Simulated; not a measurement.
# The crystal structure of LiC

LiC in the orthorhombic space group Immm, with a = 3.501 Å, b = 4.759 Å and c = 5.211 Å. Cell and atoms were relaxed with PBEsol with D3(BJ) dispersion.

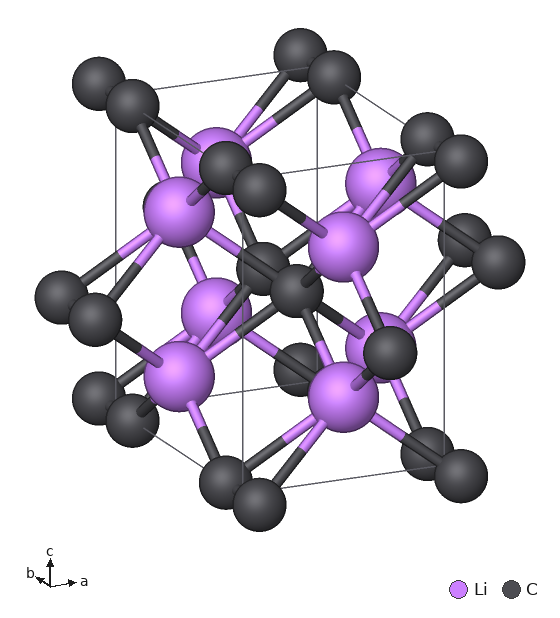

The frame is the conventional cell. Atoms beyond the cell are drawn where they complete the neighbours of those inside.

**How many C atoms surround each Li, and how far away?** Six C, two at 2.15 Å and four at 2.30 Å.

**And seen from C: to which atoms is it bound?** To one C and six Li.

Measured cost: 7.5 s on 4 threads of Arm Neoverse N1, shared host (cell relaxation, PBEsol+D3(BJ), LiC, 4 atoms, k-mesh 6×6×6, cutoff 420 eV).
